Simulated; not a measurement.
**Single-point calculation of C (part 1 of 2)**

C (slab, 22 atoms in the cell), computed with DFT PBE+D3(BJ), scalar-relativistic, plane waves, PAW, no spin polarisation.

The structure derives from an entry of the Crystallography Open Database. It belongs to a series of runs on one base structure; here: clean surface. Figures and captions count atoms from 1; the log counts them from 0 in places.

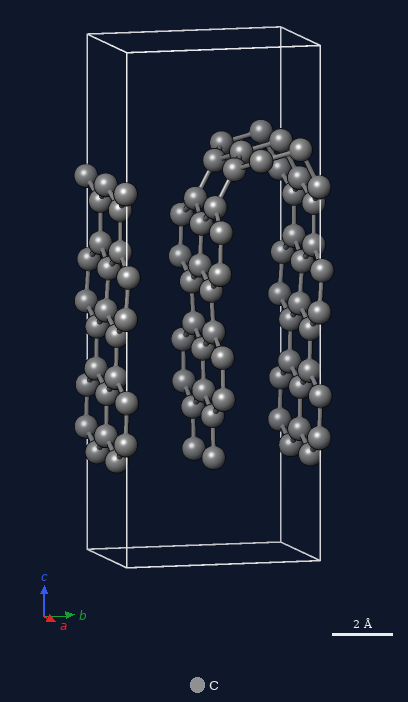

Figure 1. The structure as given in the input (ball-and-stick view of the 2 × 1 repeat of the cell, with the vacuum cut short, seen slightly off an axis).

Input file
```yaml
crystal:
  lattice:
    - [2.46999881, 0.0, 0.0]
    - [0.0, 6.79, 0.0]
    - [0.0, 0.0, 30.6954083588]
  atoms:
    - { symbol: C, position: [0.5, 0.0, 0.3257816245] }
    - { symbol: C, position: [0.5, 0.5, 0.3257816245] }
    - { symbol: C, position: [0.0, 0.995, 0.3490107419] }
    - { symbol: C, position: [0.5, 0.495, 0.3722398592] }
    - { symbol: C, position: [0.0, 0.0, 0.3954689766] }
    - { symbol: C, position: [0.0, 0.5, 0.3954689766] }
    - { symbol: C, position: [0.5, 0.995, 0.4186980939] }
    - { symbol: C, position: [0.0, 0.495, 0.4419272113] }
    - { symbol: C, position: [0.5, 0.0, 0.4651563286] }
    - { symbol: C, position: [0.5, 0.5, 0.4651563286] }
    - { symbol: C, position: [0.0, 0.995, 0.488385446] }
    - { symbol: C, position: [0.5, 0.4874410221, 0.5113082765] }
    - { symbol: C, position: [0.0, 0.009089622, 0.5347623737] }
    - { symbol: C, position: [0.0, 0.4813253485, 0.5344624208] }
    - { symbol: C, position: [0.5, 1.0177496981, 0.5579200929] }
    - { symbol: C, position: [0.0, 0.4879295758, 0.5807123787] }
    - { symbol: C, position: [0.5, 0.0172915323, 0.6045183174] }
    - { symbol: C, position: [0.5, 0.5088339666, 0.6035126215] }
    - { symbol: C, position: [0.0, 0.9939584659, 0.6275276445] }
    - { symbol: C, position: [0.5, 0.607365088, 0.6447527796] }
    - { symbol: C, position: [0.0, -0.1012316617, 0.6695403015] }
    - { symbol: C, position: [0.0, 0.694398347, 0.6583809171] }
basis:
  ecutwfc: 600.0
  fft_grid_basis: typed
kpoints:
  mp_grid: { grid: [24, 9, 1] }
hamiltonian:
  xc: pbe
  dispersion: d3bj
  pseudopotentials: { kind: paw }
scf:
  occupations: { method: gaussian, width: 0.1 }
output:
  forces: true
  eigenvalues: true
  band_densities:
    - { e_range: [-2.0, -1.0] }
    - { e_range: [-1.0, -0.5] }
    - { e_range: [-0.5, -0.25] }
    - { e_range: [-0.25, 0.0] }
    - { e_range: [0.0, 0.25] }
    - { e_range: [0.25, 0.5] }
    - { e_range: [0.5, 1.0] }
    - { e_range: [1.0, 1.5] }
  band_residual_tolerance: 1.0e-05
  write_potential: true
  elf: true
  write_density: true
  volumetric_format: npy
efield:
  axis: 3
  dipole_correction: true
  ramp_width: 0.04
checkpoint:
  read: start.run
  write: ck
  compress: false
  write_wavefunctions: false
  write_every: 100000
```

Command:
```bash
dft run input.yaml --threads 2 --pin off --max-ram 4423MiB --backend cpu --events-out ev --progress --plain --runs-dir out
```

Log
```
Engine: dft, x86_64-unknown-linux-gnu
Pseudopotentials: kind: paw
Pseudopotential: C, paw, valence charge 4, recommended cutoff 420 eV (normal), C.paw
Functional definition: PBE
  parameter kappa = 0.804
  parameter beta = 0.06672455060314922
  exchange = pbe_x(kappa = kappa, mu = beta*pi^2/3)
  correlation = pbe_c(beta = beta)
Crystal: 22 atoms, lattice volume = 514.802 Å³
Basis set: ecut = 600 eV, 17069 PW (Γ), exchange–correlation on 40×120×500 points (8 copies of the dense FFT grid, shifted against one another)
Bands: 66, of which v1, the nominal top of the filled ones, is band 44 counted from 1 (43 counted from 0)
Symmetry: 2 space group operations
Space group: Pm (ITA 6), of the structure as read, at distance tolerance 8.0e-5 Å
k-points: 65 of 216 (time reversal used)
Non-local potential: C, projectors of the file, l = 0: 2, l = 1: 2, l = 2: 1
PAW form: soft (Blöchl's): semilocal exchange-correlation on the pseudo side does not see the compensation charge
PAW one-centre angular grid: C, 110 points (default); XC on 64 Gauss nodes
Initial density: read from a saved state, or passed on in memory by an earlier SCF of this step, an earlier step, the calling program or the single point that the run made first
Stability of the state it starts from, as read at its close in the unpolarized treatment: not read negative (Ritz values of 1 − χ₀K, real part plus size of imaginary part, from 1.0 to 1.3, by its mixing steps under the symmetry group of the SCF that read it)
Initial wavefunctions: pseudopotential atomic-orbital guess
Functional: x = pbe(κ = 0.804, μ = 0.2195149727645171), c = pbe(β = 0.06672455060314922)
iter 1 solved again at ethr=1.09e-4 eV; its pass at ethr=3.10e-3 eV (dr2=9.63e-2 eV) is discarded
SCF iter   1: F=—  HF=-5511.209091 eV  |F-HF|=—  |Δ(HF+E_count)|=         —  Δρ=1.37e-3  dr2=9.78e-2  ethr=1.09e-4  p=0.166 e·Å  D=5.82e-2 V/Å  ΔV_dip=-1.79 eV  dr2_dipole=3.95e-2  V_vac-E_F(+/−)=5.53/7.31 eV  ⟨swp⟩=7.4  Hψ=38673  notcnv=0  defer=95
efield: sawtooth ramp at fractional position 0.9800 (handed on by an earlier solve), width 0.0400; the density the first Hamiltonian is built on has a dipole p = 0.166 e·Å; the dipole correction subtracts the counter field D = 5.82e-2 V/Å, which shifts the + side's vacuum level by -1.79 eV against the − side's; the planar-averaged density in the ramp window peaks in size at 5.9e-8 e/Å³
preconditioner: auto → LDOS  [metal: Δε(μ)=0.004 eV  Ē_g=14.070 eV  σ=0.100 eV  W_gap=0.02  n_scr=70 (ndim 8)  ℏωp=15.4 eV  f_vac=0.576  D(μ)=4.89/eV (n_scr^D=30)  β→1.0]
SCF iter   2: F=—  HF=-5511.201549 eV  |F-HF|=—  |Δ(HF+E_count)|=   7.54e-3  Δρ=9.51e-4  dr2=1.02e-2  ethr=1.09e-4  p=0.149 e·Å  D=5.24e-2 V/Å  ΔV_dip=-1.61 eV  dr2_dipole=8.53e-5  V_vac-E_F(+/−)=5.67/7.27 eV  ⟨swp⟩=2.8  Hψ=5475  notcnv=0  defer=195
SCF iter   3: F=—  HF=-5511.201264 eV  |F-HF|=—  |Δ(HF+E_count)|=   2.85e-4  Δρ=3.75e-4  dr2=1.41e-3  ethr=1.16e-5  p=0.149 e·Å  D=5.22e-2 V/Å  ΔV_dip=-1.60 eV  dr2_dipole=2.03e-4  V_vac-E_F(+/−)=5.66/7.26 eV  ⟨swp⟩=2.2  Hψ=5897  notcnv=0  defer=286
SCF iter   4: F=—  HF=-5511.201136 eV  |F-HF|=—  |Δ(HF+E_count)|=   1.28e-4  Δρ=2.26e-4  dr2=4.17e-4  ethr=1.60e-6  p=0.148 e·Å  D=5.19e-2 V/Å  ΔV_dip=-1.59 eV  dr2_dipole=6.55e-5  V_vac-E_F(+/−)=5.66/7.25 eV  ⟨swp⟩=2.0  Hψ=5975  notcnv=0  defer=286
SCF iter   5: F=—  HF=-5511.201078 eV  |F-HF|=—  |Δ(HF+E_count)|=   5.77e-5  Δρ=1.03e-4  dr2=1.33e-4  ethr=4.74e-7  p=0.147 e·Å  D=5.16e-2 V/Å  ΔV_dip=-1.58 eV  dr2_dipole=1.22e-5  V_vac-E_F(+/−)=5.66/7.25 eV  ⟨swp⟩=2.2  Hψ=5326  notcnv=0  defer=286
SCF iter   6: F=—  HF=-5511.201076 eV  |F-HF|=—  |Δ(HF+E_count)|=   2.11e-6  Δρ=7.25e-5  dr2=6.26e-5  ethr=1.52e-7  p=0.146 e·Å  D=5.14e-2 V/Å  ΔV_dip=-1.58 eV  dr2_dipole=5.13e-6  V_vac-E_F(+/−)=5.66/7.24 eV  ⟨swp⟩=2.8  Hψ=4980  notcnv=0  defer=286
SCF iter   7: F=—  HF=-5511.200844 eV  |F-HF|=—  |Δ(HF+E_count)|=   2.32e-4  Δρ=4.39e-5  dr2=1.55e-5  ethr=7.11e-8  p=0.146 e·Å  D=5.12e-2 V/Å  ΔV_dip=-1.57 eV  dr2_dipole=2.23e-10  V_vac-E_F(+/−)=5.66/7.24 eV  ⟨swp⟩=2.0  Hψ=4251  notcnv=0  defer=286
SCF iter   8: F=—  HF=-5511.200844 eV  |F-HF|=—  |Δ(HF+E_count)|=   3.70e-7  Δρ=2.28e-5  dr2=4.15e-6  ethr=1.77e-8  p=0.146 e·Å  D=5.12e-2 V/Å  ΔV_dip=-1.57 eV  dr2_dipole=6.84e-8  V_vac-E_F(+/−)=5.66/7.23 eV  ⟨swp⟩=2.0  Hψ=5271  notcnv=0  defer=286
SCF iter   9: F=—  HF=-5511.200844 eV  |F-HF|=—  |Δ(HF+E_count)|=   1.29e-7  Δρ=1.14e-5  dr2=1.07e-6  ethr=4.72e-9  p=0.145 e·Å  D=5.11e-2 V/Å  ΔV_dip=-1.57 eV  dr2_dipole=2.21e-8  V_vac-E_F(+/−)=5.66/7.23 eV  ⟨swp⟩=2.0  Hψ=5290  notcnv=0  defer=286
SCF iter  10: F=—  HF=-5511.200845 eV  |F-HF|=—  |Δ(HF+E_count)|=   2.32e-7  Δρ=5.70e-6  dr2=3.02e-7  ethr=1.22e-9  p=0.145 e·Å  D=5.11e-2 V/Å  ΔV_dip=-1.57 eV  dr2_dipole=7.42e-10  V_vac-E_F(+/−)=5.66/7.23 eV  ⟨swp⟩=2.1  Hψ=5293  notcnv=0  defer=281
SCF iter  11: F=—  HF=-5511.200845 eV  |F-HF|=—  |Δ(HF+E_count)|=   7.52e-8  Δρ=3.31e-6  dr2=1.07e-7  ethr=1.14e-10  p=0.145 e·Å  D=5.11e-2 V/Å  ΔV_dip=-1.57 eV  dr2_dipole=1.90e-9  V_vac-E_F(+/−)=5.66/7.23 eV  ⟨swp⟩=45.9  Hψ=51885  notcnv=0
SCF iter  12: F=-5511.200845 eV  HF=-5511.200845 eV  |F-HF|=6.44e-8  |Δ(HF+E_count)|=   3.56e-8  Δρ=1.28e-6  dr2=8.50e-9  ethr=1.14e-10  p=0.146 e·Å  D=5.12e-2 V/Å  ΔV_dip=-1.57 eV  dr2_dipole=1.56e-10  V_vac-E_F(+/−)=5.66/7.23 eV  ⟨swp⟩=27.5  Hψ=38653  notcnv=0
SCF 1 converged in 12 iterations: F = -5511.200845 eV  dr2 = 8.50e-9
  greatest PAW one-centre occupation: 0.717 electrons in one spin orbital (limit 2), on the C atom at site 1 (counted from 0), in its partial waves of l = 0
```

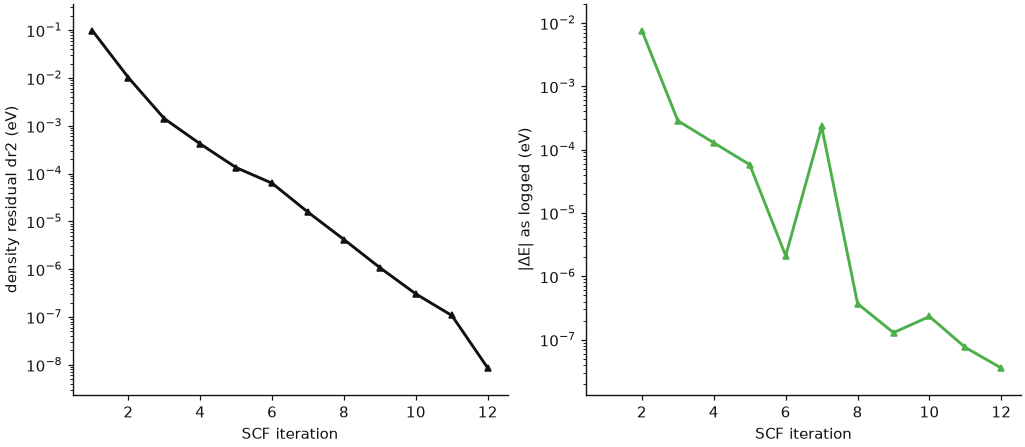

Figure 2. Convergence of the self-consistent field: density residual dr2 and size of the energy change against the SCF iteration. The residual falls at every step.

```
WARN: The output density's exchange-correlation potential varies sharply where the density is thin. Do not read a vacuum level from v_tot or v_xc, or from such a field of the output density. On a cell that repeats whose density bears no net charge and no dipole along the vacuum's axis use v_es (v_loc + v_h of the components); under efield.dipole_correction with no amplitude use v_es + v_field, which holds any external_charges[].barrier, or the levels of the report's work_function block, which leave it out; under a non-zero efield.amplitude the vacuum is tilted and has no level; on a cell that repeats and bears such a dipole with no correction it is tilted too, and efield.dipole_correction with no amplitude gives each side of its ramp a level where efield: is served; in a cell that repeats whose density bears a net charge (total_charge, or a fill off its count) it is curved and has none; of a slab under crystal.periodic whose density bears no net charge use v_es, which has a level on each side, short of where the two are joined; of another it falls or rises all the way out and has none; of a slab beside external_charges read slab_vacuum_level instead, which it has where they leave it neutral. The grid or the basis barely resolves most such structure, and the values can differ between equally converged runs; as a rule a tighter scf.convergence.dr2_threshold does not remove it. Where the density itself ripples (under the LDA too) a higher basis.ecutwfc lessens it. The files hold the spikes' plane waves up to the density's cutoff. Files: v_tot_of_output_density and the like, and their columns of v_z.tsv (output.write_potential); v_xc_of_output_density and the like, and their columns of v_comp_z.tsv (output.write_potential_components). Measured: with its Gaussian average of σ = 0.25 Å subtracted twice, the exchange-correlation potential is over 0.1 eV at 442 of the grid points where the equally averaged density (valence and model cores) is under 1e-3 e/Å³, and 0.787 eV at the most among them, at an averaged density of 9.8e-4 e/Å³. The input density's (outcome.potential() and, of a run that writes arrays, v_tot and v_xc) is over 0.1 eV, so measured, at 581 points of its own thin density, 0.788 eV at the most. See output.write_potential in the manual, Limitations
SCF converged after 12 iterations
Free energy (F): -5511.200845 eV
Harris-Foulkes:  -5511.200845 eV  (|F-HF|=6.44e-8)
Internal energy: -5511.177354 eV  (E = F + TS)
E sigma→0 (E₀):  -5511.189100 eV
Entropy (-TS):   -0.023490 eV (-1.068 meV/atom)
Fermi energy:    -1.418077 eV
Dipole field:    D = 0.051163 V/Å  (p = 0.145556 e·Å, saw-weighted, corrected)
Work function:   Φ+ = 5.6639 eV   Φ− = 7.2344 eV
Levels:          The Fermi level and band energies are counted from a zero that moves with the ramp; work functions are not
--- Per-component energies (eV) ---
  E_band       = -884.075051
  E_kinetic    = 1967.722661
  E_local      = -86000.262697  (includes V_loc(G=0)·N_el)
  E_nonlocal   = 602.193800
  E_hartree    = 41992.746482
  E_xc         = -1046.140076
  E_vxc        = -1294.217916  (∫ρ·V_xc dr)
  E_paw        = -2182.062371  (= ΣΔE_a)
  E_vpaw       = -145.199846  (= ΣTr[D̂ρ^β])
  E_aug_tail   = 0.000028  (compensation charges beyond the density's cutoff)
  E_efield     = 0.003724  (sawtooth field / dipole correction)
  E_vefield    = 0.192929  (∫n·V_field dr)
  E_ewald      = 39157.596448
  E_disp       = -2.975354  (pairwise vdW)
  E_smearing   = -0.023490  (= −TS)
  E_closure    = -0.000000  (closes the sum)
  Σ components = -5511.200845   (vs F -5511.200845, Δ=0.00e0)
```

Time and hardware: the run behind this (22 atoms in its input) took 5.6 min of wall time on 2 threads of Intel Xeon Platinum 8375C (Ice Lake), with a peak memory of 2.8 GiB. The host was shared, and the program was a development build.
